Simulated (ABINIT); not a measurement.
## Quasiparticle gap of KBr (Pm-3m) in ABINIT

Aim: the G0W0 gap of KBr (Pm-3m) on LDA, step by step.

Method: LDA and many-body steps on it, plane waves, in ABINIT 10.8.3.

## Step 1: Starting point

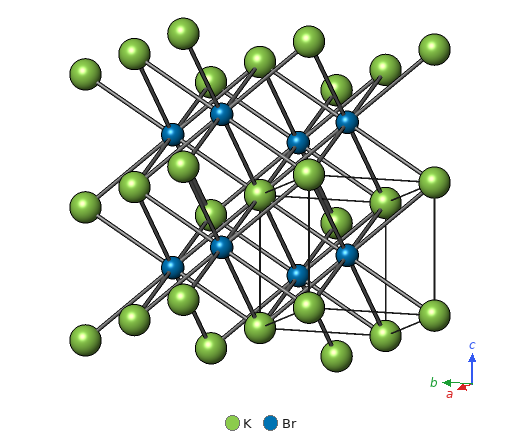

Start, viewed from a free direction; potassium green, bromine blue. 2×2×2 cells are drawn. Some periodic images of atoms are drawn too.

Structure file:

```cif
data_structure
_symmetry_space_group_name_H-M 'P 1'
_symmetry_Int_Tables_number 1
_cell_length_a 4.0435
_cell_length_b 4.0435
_cell_length_c 4.0435
_cell_angle_alpha 90.000
_cell_angle_beta 90.000
_cell_angle_gamma 90.000
_cell_volume 66.11
loop_
_atom_site_label
_atom_site_type_symbol
_atom_site_fract_x
_atom_site_fract_y
_atom_site_fract_z
_atom_site_occupancy
K1 K 0.00000 0.00000 0.00000 1
Br2 Br 0.50000 0.50000 0.50000 1
```

The cell and positions are those that the Materials Project relaxed with its own functionals (PBE, PBE+U or r2SCAN), kept fixed. This is not the form that KBr usually takes at ambient conditions.

## Step 2: Ground state

This step: ABINIT 10.8.3; DFT, LDA, plane waves, norm-conserving pseudopotentials.

The ground-state density comes first.

The input, run.abi:

```
acell 3*1.0 Angstrom
rprim 
  4.043499000000 0.000000000000 0.000000000000
  0.000000000000 4.043499000000 0.000000000000
  0.000000000000 0.000000000000 4.043499000000
ntypat 2
znucl 19 35
natom 2
typat 1 2
xred 
  0.000000000000 0.000000000000 0.000000000000
  0.500000000000 0.500000000000 0.500000000000
pp_dirpath "pseudos"
pseudos "K.upf, Br.upf"
ecut 32
ngkpt 6 6 6
nshiftk 1
shiftk 0 0 0
kptopt 1
chksymbreak 0
nband 13
occopt 1
tolvrs 1e-10
nstep 60
prtwf 0
optforces 0
optstress 0
indata_prefix "in"
outdata_prefix "out"
tmpdata_prefix "tmp"
```

Started as:

```sh
> OMP_NUM_THREADS=1 mpirun -n 4 abinit run.abi > log
```

Numbers of over 12 decimals in the logs are rounded to 6 here.

What it wrote:

```text
.Version 10.8.3 of ABINIT. v10.8.2 released Aug 2026.

 Symmetries : space group Pm -3 m (#221); Bravais cP (primitive cubic)
================================================================================
 Values of the parameters that define the memory need of the present run
     intxc =       0    ionmov =       0      iscf =       7    lmnmax =       6
     lnmax =       6     mgfft =      40  mpssoang =       3    mqgrid =    3001
     natom =       2  nloc_mem =       1    nspden =       1   nspinor =       1
    nsppol =       1      nsym =      48    n1xccc =    2501    ntypat =       2
    occopt =       1   xclevel =       1
-    mband =          13        mffmem =           1         mkmem =           5
       mpw =        3876          nfft =       64000          nkpt =          20
================================================================================
  Rough estimation (10% accuracy) of disk space for files :
================================================================================

--------------------------------------------------------------------------------
------------- Echo of variables that govern the present computation ------------
--------------------------------------------------------------------------------
 -outvars: echo values of preprocessed input variables --------
            acell      1.8897261259E+00  1.8897261259E+00  1.8897261259E+00 Bohr

      chksymbreak           0
             ecut      3.20000000E+01 Hartree
-          fftalg         312

              ixc       -1012
              kpt      0.00000000E+00  0.00000000E+00  0.00000000E+00
                       1.66666667E-01  0.00000000E+00  0.00000000E+00
                       3.33333333E-01  0.00000000E+00  0.00000000E+00
                       5.00000000E-01  0.00000000E+00  0.00000000E+00
                       1.66666667E-01  1.66666667E-01  0.00000000E+00
                       3.33333333E-01  1.66666667E-01  0.00000000E+00
                       5.00000000E-01  1.66666667E-01  0.00000000E+00
                       3.33333333E-01  3.33333333E-01  0.00000000E+00
                       5.00000000E-01  3.33333333E-01  0.00000000E+00
   [... 9 further rows ...]
                       5.00000000E-01  5.00000000E-01  3.33333333E-01
                       5.00000000E-01  5.00000000E-01  5.00000000E-01
         kptrlatt        6    0    0      0    6    0      0    0    6
          kptrlen      4.58466342E+01
P           mkmem           5
            natom           2
            nband          13
            ngfft          40      40      40
             nkpt          20
            nstep          60
             nsym          48
           ntypat           2
              occ      2.000000  2.000000  2.000000  2.000000  2.000000  2.000000
                       2.000000  2.000000  0.000000  0.000000  0.000000  0.000000
                       0.000000
        optforces           0
        optstress           0
            prtwf           0
            rprim      4.0434990000E+00  0.0000000000E+00  0.0000000000E+00
[...]
spgroup         221

           tolvrs      1.00000000E-10

             xred      0.0000000000E+00  0.0000000000E+00  0.0000000000E+00
[...]
znucl       19.00000   35.00000

================================================================================

 chkinp: Checking input parameters for consistency.

================================================================================
== DATASET  1 ==================================================================
-   mpi_nproc: 4, omp_nthreads: 1 (-1 if OMP is not activated)

--- !DatasetInfo
iteration_state: {dtset: 1, }
dimensions: {natom: 2, nkpt: 20, mband: 13, nsppol: 1, nspinor: 1, nspden: 1, mpw: 3876, }
cutoff_energies: {ecut:  32.0, pawecutdg:  -1.0, }
electrons: {nelect:   1.60000000E+01, charge:   0.00000000E+00, occopt:   1.00000000E+00, tsmear:   1.00000000E-02, }

 Real(R)+Recip(G) space primitive vectors, cartesian coordinates (Bohr,Bohr^-1):
 R(1)=  7.6411057  0.0000000  0.0000000  G(1)=  0.1308711  0.0000000  0.0000000
 R(2)=  0.0000000  7.6411057  0.0000000  G(2)=  0.0000000  0.1308711  0.0000000
 R(3)=  0.0000000  0.0000000  7.6411057  G(3)=  0.0000000  0.0000000  0.1308711
 Unit cell volume ucvol=  4.4613739E+02 bohr^3
 Angles (23,13,12)=  9.00000000E+01  9.00000000E+01  9.00000000E+01 degrees

 getcut: wavevector=  0.0000  0.0000  0.0000  ngfft=  40  40  40
         ecut(hartree)=     32.000   => boxcut(ratio)=   2.05572

--- Pseudopotential description ------------------------------------------------
- K Generated using ONCVPSP code by D. R. Hamann
- 19.00000   9.00000  180309                  znucl, zion, pspdat
12 -1012 2 -1 2170                            pspcod,pspxc,lmax,lloc,mmax
     nproj     2     2     2
  pspatm : epsatm=    8.21740868
         --- l  ekb(1:nproj) -->
[...]
pspatm: atomic psp has been read  and splines computed

- Br Generated using ONCVPSP code by D. R. Hamann
- 35.00000   7.00000  180309                  znucl, zion, pspdat
12 -1012 2 -1 1084                            pspcod,pspxc,lmax,lloc,mmax
     nproj     2     2     2
  pspatm : epsatm=   10.24179696
         --- l  ekb(1:nproj) -->
[...]
2    2.423121    0.400160
 pspatm: atomic psp has been read  and splines computed

   2.95347290E+02                                ecore*ucvol(ha*bohr**3)
--------------------------------------------------------------------------------

_setup2: Arith. and geom. avg. npw (full set) are    3858.338    3858.319

================================================================================

--- !BeginCycle
iteration_state: {dtset: 1, }
solver: {iscf: 7, nstep: 60, nline: 4, wfoptalg: 0, }
tolerances: {tolvrs: 1.00E-10, }

     iter   Etot(hartree)      deltaE(h)  residm     vres2
 ETOT  1  -45.807253811317    -4.581E+01 4.106E-02 6.389E+01
 ETOT  2  -45.827218190999    -1.996E-02 2.124E-02 1.533E+00
 ETOT  3  -45.827415010310    -1.968E-04 2.737E-03 5.344E-01
 ETOT  4  -45.827453503118    -3.849E-05 4.470E-04 6.214E-03
 ETOT  5  -45.827453806413    -3.033E-07 3.262E-04 3.973E-05
 ETOT  6  -45.827453809949    -3.537E-09 3.895E-04 3.577E-06
 ETOT  7  -45.827453810436    -4.868E-10 3.137E-04 8.725E-08
 ETOT  8  -45.827453810456    -2.032E-11 5.596E-04 1.060E-09
 ETOT  9  -45.827453810458    -1.592E-12 3.418E-04 6.624E-12

 At SCF step    9       vres2   =  6.62E-12 < tolvrs=  1.00E-10 =>converged.

--- !ResultsGS
iteration_state: {dtset: 1, }
comment   : Summary of ground state results
lattice_vectors:
- [  7.6411057,   0.0000000,   0.0000000, ]
- [  0.0000000,   7.6411057,   0.0000000, ]
- [  0.0000000,   0.0000000,   7.6411057, ]
lattice_lengths: [   7.64111,    7.64111,    7.64111, ]
lattice_angles: [ 90.000,  90.000,  90.000, ] # degrees, (23, 13, 12)
lattice_volume:   4.4613739E+02
convergence: {deltae: -1.592E-12, res2:  6.624E-12, residm:  3.418E-04, diffor:  0.000E+00, }
etotal    :  -4.58274538E+01
entropy   :   0.00000000E+00
fermie    :   3.43260101E-02
cartesian_stress_tensor: null
pressure_GPa: null
xred      :
- [  0.0000E+00,   0.0000E+00,   0.0000E+00,  K]
- [  5.0000E-01,   5.0000E-01,   5.0000E-01, Br]
cartesian_forces: null
force_length_stats: {min: null, max: null, mean: null, }

 Integrated electronic density in atomic spheres:
 ------------------------------------------------
 Atom  Sphere_radius  Integrated_density
    1        2.00000          6.89846221
    2        2.00000          4.21823221
================================================================================

 ----iterations are completed or convergence reached----

 Mean square residual over all n,k,spin=   30.877E-07; max=  34.182E-05
 reduced coordinates (array xred) for    2 atoms
       0.000000000000      0.000000000000      0.000000000000
       0.500000000000      0.500000000000      0.500000000000
 rms dE/dt=  0.0000E+00; max dE/dt=  0.0000E+00; dE/dt below (all hartree)
    1       0.000000000000      0.000000000000      0.000000000000
    2       0.000000000000      0.000000000000      0.000000000000

 cartesian coordinates (angstrom) at end:
    1      0.000000     0.000000     0.000000
    2      2.021749     2.021749     2.021749
 length scales=  1.889726125908  1.889726125908  1.889726125908 bohr
              =  1.000000000000  1.000000000000  1.000000000000 angstroms
 prteigrs : about to open file out_EIG
 Fermi (or HOMO) energy (hartree) =   0.03433   Average Vxc (hartree)=  -0.31065
 Eigenvalues (hartree) for nkpt=  20  k points:
 kpt#   1, nband= 13, wtk=  0.00463, kpt=  0.0000  0.0000  0.0000 (reduced coord)
  -1.00646   -0.43803   -0.40435   -0.40435   -0.40435    0.02448    0.02448    0.02448
   0.16197    0.23988    0.23988    0.38272    0.38272
 prteigrs : prtvol=0 or 1, do not print more k-points.

--- !EnergyTerms
iteration_state     : {dtset: 1, }
comment             : Components of total free energy in Hartree
kinetic             :  1.46295787532598E+01
hartree             :  8.58922404374417E+00
xc                  : -1.14049161705003E+01
Ewald energy        : -3.07476838419159E+01
psp_core            :  6.62009723704096E-01
local_psp           : -3.41443832685343E+01
non_local_psp       :  6.58871694978439E+00
total_energy        : -4.58274538104581E+01
total_energy_eV     : -1.24702854630623E+03
band_energy         : -5.31307535367198E+00

== END DATASET(S) ==============================================================
================================================================================

 -outvars: echo values of variables after computation  --------
           etotal     -4.5827453810E+01
            nband          13
             nkpt          20
          spgroup         221
 [... the other variables as echoed above ...]

 Calculation completed.
```

The job ended after 9 s (4 MPI ranks of Arm Neoverse V1, shared host; peak memory 0.29 GiB).

Numbers from this step:

```
total energy               : -1247.0285 eV
gap                        : 3.473 eV
k of the valence top       : 0.5, 0.5, 0
k of the conduction bottom : 0, 0, 0
least direct gap           : 3.741 eV
```

The gap is indirect, with the least direct gap 0.27 eV higher.

## Step 3: Bands along the symmetry lines

The cheap functional maps the bands first; the places of the edges decide which points the dearer methods must see.

The input, run.abi:

```
acell 3*1.0 Angstrom
rprim 
  4.043499000000 0.000000000000 0.000000000000
  0.000000000000 4.043499000000 0.000000000000
  0.000000000000 0.000000000000 4.043499000000
ntypat 2
znucl 19 35
natom 2
typat 1 2
xred 
  0.000000000000 0.000000000000 0.000000000000
  0.500000000000 0.500000000000 0.500000000000
pp_dirpath "pseudos"
pseudos "K.upf, Br.upf"
ecut 32
iscf -2
irdden 1
kptopt 0
nkpt 50
kpt 
  0.00000000 0.00000000 0.00000000
  0.00000000 0.06250000 0.00000000
  0.00000000 0.12500000 0.00000000
  0.00000000 0.18750000 0.00000000
  0.00000000 0.25000000 0.00000000
  0.00000000 0.31250000 0.00000000
  0.00000000 0.37500000 0.00000000
  0.00000000 0.43750000 0.00000000
  0.00000000 0.50000000 0.00000000
  0.06250000 0.50000000 0.00000000
  0.12500000 0.50000000 0.00000000
  0.18750000 0.50000000 0.00000000
  0.25000000 0.50000000 0.00000000
  0.31250000 0.50000000 0.00000000
  0.37500000 0.50000000 0.00000000
  0.43750000 0.50000000 0.00000000
  0.50000000 0.50000000 0.00000000
  0.43750000 0.43750000 0.00000000
  0.37500000 0.37500000 0.00000000
  0.31250000 0.31250000 0.00000000
  0.25000000 0.25000000 0.00000000
  0.18750000 0.18750000 0.00000000
  0.12500000 0.12500000 0.00000000
  0.06250000 0.06250000 0.00000000
  0.00000000 0.00000000 0.00000000
  0.06250000 0.06250000 0.06250000
  0.12500000 0.12500000 0.12500000
  0.18750000 0.18750000 0.18750000
  0.25000000 0.25000000 0.25000000
  0.31250000 0.31250000 0.31250000
  0.37500000 0.37500000 0.37500000
  0.43750000 0.43750000 0.43750000
  0.50000000 0.50000000 0.50000000
  0.43750000 0.50000000 0.43750000
  0.37500000 0.50000000 0.37500000
  0.31250000 0.50000000 0.31250000
  0.25000000 0.50000000 0.25000000
  0.18750000 0.50000000 0.18750000
  0.12500000 0.50000000 0.12500000
  0.06250000 0.50000000 0.06250000
  0.00000000 0.50000000 0.00000000
  0.50000000 0.50000000 0.50000000
  0.50000000 0.50000000 0.43750000
  0.50000000 0.50000000 0.37500000
  0.50000000 0.50000000 0.31250000
  0.50000000 0.50000000 0.25000000
  0.50000000 0.50000000 0.18750000
  0.50000000 0.50000000 0.12500000
  0.50000000 0.50000000 0.06250000
  0.50000000 0.50000000 0.00000000
istwfk *1
nband 15
nbdbuf 2
tolwfr 1e-08
nstep 40
prtwf 0
prtvol 0
indata_prefix "in"
outdata_prefix "out"
tmpdata_prefix "tmp"
```

What it wrote:

```text
.Version 10.8.3 of ABINIT. v10.8.2 released Aug 2026.

 Symmetries : space group Pm -3 m (#221); Bravais cP (primitive cubic)
[... echo of the input left out ...]
== DATASET  1 ==================================================================
-   mpi_nproc: 4, omp_nthreads: 1 (-1 if OMP is not activated)

--- !DatasetInfo
iteration_state: {dtset: 1, }
dimensions: {natom: 2, nkpt: 50, mband: 15, nsppol: 1, nspinor: 1, nspden: 1, mpw: 3900, }
cutoff_energies: {ecut:  32.0, pawecutdg:  -1.0, }
electrons: {nelect:   1.60000000E+01, charge:   0.00000000E+00, occopt:   1.00000000E+00, tsmear:   1.00000000E-02, }

 Real(R)+Recip(G) space primitive vectors, cartesian coordinates (Bohr,Bohr^-1):
 R(1)=  7.6411057  0.0000000  0.0000000  G(1)=  0.1308711  0.0000000  0.0000000
 R(2)=  0.0000000  7.6411057  0.0000000  G(2)=  0.0000000  0.1308711  0.0000000
 R(3)=  0.0000000  0.0000000  7.6411057  G(3)=  0.0000000  0.0000000  0.1308711
 Unit cell volume ucvol=  4.4613739E+02 bohr^3
 Angles (23,13,12)=  9.00000000E+01  9.00000000E+01  9.00000000E+01 degrees

 getcut: wavevector=  0.0000  0.0000  0.0000  ngfft=  40  40  40
         ecut(hartree)=     32.000   => boxcut(ratio)=   2.05572

--- Pseudopotential description ------------------------------------------------
- K Generated using ONCVPSP code by D. R. Hamann
- 19.00000   9.00000  180309                  znucl, zion, pspdat
12 -1012 2 -1 2170                            pspcod,pspxc,lmax,lloc,mmax
     nproj     2     2     2
  pspatm : epsatm=    8.21740868
         --- l  ekb(1:nproj) -->
             0   10.940065    0.829722
             1    4.437415    0.568178
             2   -3.386874   -1.066382
 pspatm: atomic psp has been read  and splines computed

- Br Generated using ONCVPSP code by D. R. Hamann
- 35.00000   7.00000  180309                  znucl, zion, pspdat
12 -1012 2 -1 1084                            pspcod,pspxc,lmax,lloc,mmax
     nproj     2     2     2
  pspatm : epsatm=   10.24179696
         --- l  ekb(1:nproj) -->
[...]
pspatm: atomic psp has been read  and splines computed

--------------------------------------------------------------------------------

================================================================================
 prteigrs : about to open file out_EIG
 Non-SCF case, kpt    1 (  0.00000  0.00000  0.00000), residuals and eigenvalues=
  5.40E-09  8.34E-09  1.90E-09  2.81E-09  6.07E-09  2.79E-09  4.18E-09  8.68E-09
  6.27E-09  2.71E-09  7.16E-09  6.80E-09  9.85E-09  1.15E-06  4.07E-07
 -1.0065E+00 -4.3803E-01 -4.0435E-01 -4.0435E-01 -4.0435E-01  2.4475E-02
  2.4475E-02  2.4475E-02  1.6197E-01  2.3988E-01  2.3988E-01  3.8272E-01
[...]
Non-SCF case, kpt    2 (  0.00000  0.06250  0.00000), residuals and eigenvalues=
  9.87E-09  6.56E-09  4.15E-09  5.93E-09  2.68E-09  6.95E-09  2.12E-09  4.55E-09
[...]
7.88E-09  6.59E-09  2.82E-09  7.71E-09  4.22E-09  6.45E-09  1.57E-09  3.35E-09
  6.81E-09  4.18E-09  9.61E-09  5.08E-09  6.93E-09  8.00E-09  6.26E-06
[...]
Non-SCF case, kpt   49 (  0.50000  0.50000  0.06250), residuals and eigenvalues=
[...]
Non-SCF case, kpt   50 (  0.50000  0.50000  0.00000), residuals and eigenvalues=
[...]
-1.0057E+00 -4.2910E-01 -4.0995E-01 -4.0995E-01 -4.0300E-01 -1.7839E-02
 -1.7839E-02  3.4326E-02  2.1484E-01  2.6362E-01  3.2307E-01  3.2307E-01
[...]
--- !ResultsGS
iteration_state: {dtset: 1, }
comment   : Summary of ground state results
lattice_vectors:
- [  7.6411057,   0.0000000,   0.0000000, ]
- [  0.0000000,   7.6411057,   0.0000000, ]
- [  0.0000000,   0.0000000,   7.6411057, ]
lattice_lengths: [   7.64111,    7.64111,    7.64111, ]
lattice_angles: [ 90.000,  90.000,  90.000, ] # degrees, (23, 13, 12)
lattice_volume:   4.4613739E+02
convergence: {deltae:  0.000E+00, res2:  0.000E+00, residm:  9.989E-09, diffor:  0.000E+00, }
etotal    :  -4.58274538E+01
entropy   :   0.00000000E+00
fermie    :   3.43260101E-02
cartesian_stress_tensor: null
pressure_GPa: null
xred      :
- [  0.0000E+00,   0.0000E+00,   0.0000E+00,  K]
- [  5.0000E-01,   5.0000E-01,   5.0000E-01, Br]
cartesian_forces: null
force_length_stats: {min: null, max: null, mean: null, }

 Integrated electronic density in atomic spheres:
 ------------------------------------------------
 Atom  Sphere_radius  Integrated_density
[...]
================================================================================

 ----iterations are completed or convergence reached----

 Mean square residual over all n,k,spin=   61.713E-10; max=  99.886E-10
 reduced coordinates (array xred) for    2 atoms
       0.000000000000      0.000000000000      0.000000000000
       0.500000000000      0.500000000000      0.500000000000

 cartesian coordinates (angstrom) at end:
    1      0.000000     0.000000     0.000000
    2      2.021749     2.021749     2.021749
 length scales=  1.889726125908  1.889726125908  1.889726125908 bohr
              =  1.000000000000  1.000000000000  1.000000000000 angstroms
 prteigrs : about to open file out_EIG
 Eigenvalues (hartree) for nkpt=  50  k points:
 kpt#   1, nband= 15, wtk=  1.00000, kpt=  0.0000  0.0000  0.0000 (reduced coord)
[...]
kpt#   2, nband= 15, wtk=  1.00000, kpt=  0.0000  0.0625  0.0000 (reduced coord)
[...]
kpt#   3, nband= 15, wtk=  1.00000, kpt=  0.0000  0.1250  0.0000 (reduced coord)
[...]
kpt#  49, nband= 15, wtk=  1.00000, kpt=  0.5000  0.5000  0.0625 (reduced coord)
  -1.00566   -0.42893   -0.40990   -0.40990   -0.40322   -0.01789   -0.01789    0.03162
   0.21699    0.26821    0.32168    0.32168    0.39708    0.39708    0.42833
 kpt#  50, nband= 15, wtk=  1.00000, kpt=  0.5000  0.5000  0.0000 (reduced coord)
  -1.00568   -0.42910   -0.40995   -0.40995   -0.40300   -0.01784   -0.01784    0.03433
   0.21484    0.26362    0.32307    0.32307    0.39809    0.39810    0.43185

== END DATASET(S) ==============================================================
================================================================================

 -outvars: echo values of variables after computation  --------
            nband          15
             nkpt          50
          spgroup         221
 [... the other variables as echoed above ...]

 Calculation completed.
```

Elapsed: 16 s, on 4 MPI ranks; peak memory 0.29 GiB.

Numbers from this step:

```yaml
gap: 3.473 eV
k_of_the_valence_top: 0.5, 0.5, 0
k_of_the_conduction_bottom: 0, 0, 0
least_direct_gap: 3.741 eV
```

The gap is 3.473 eV, as in the run before at this level.

The electronic bands at the labelled points (eV, zero at the top of the highest filled band; v1 is the highest filled band, c1 the lowest empty one):

```
    point      v4     v3     v2     v1    c1    c2    c3    c4
        Γ  -11.94  -0.27  -0.27  -0.27  3.47  5.59  5.59  9.48
        X  -11.79  -2.02  -0.24  -0.24  6.14  6.90  7.35  8.72
        M  -11.90  -1.42  -1.42   0.00  4.91  6.24  7.86  7.86
        Γ  -11.94  -0.27  -0.27  -0.27  3.47  5.59  5.59  9.48
        R  -12.05  -1.46  -1.46  -1.46  7.11  7.11  7.11  9.17
        X  -11.79  -2.02  -0.24  -0.24  6.14  6.90  7.35  8.72
jump to R  -12.05  -1.46  -1.46  -1.46  7.11  7.11  7.11  9.17
        M  -11.90  -1.42  -1.42   0.00  4.91  6.24  7.86  7.86
```

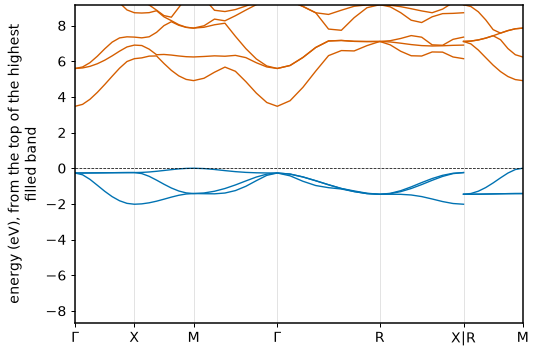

Electronic bands along the path; lines of filled and empty bands in two colours.

[end of part 1 of 2]

[Paths, hosts, dates, memory and timing lines, banners, echoed tables and standing remarks are left out of the program output.]

[Logs are printed without paths, hosts, clocks, repeated set-up lines and the standing remarks that a program may print on its own settings, such as how far it seeks lower states.]

[Runs of the session that timed out or met a known fault of the program may be left out.]

[Hosts, paths, dates, database ids (printed as entryN), source tags and the programs' standing remarks are cut or masked in the printed files.]

[G0W0 gaps are taken among the corrected bands and points alone; a level outside them can change the order at an edge.]

[Where the unnamed code stands beside ABINIT at settings called matched, ABINIT's density can come from a denser mesh and the files from another edition; pairs whose starting gaps differed by over 0.03 eV were left out, so agreement reads better than it is.]
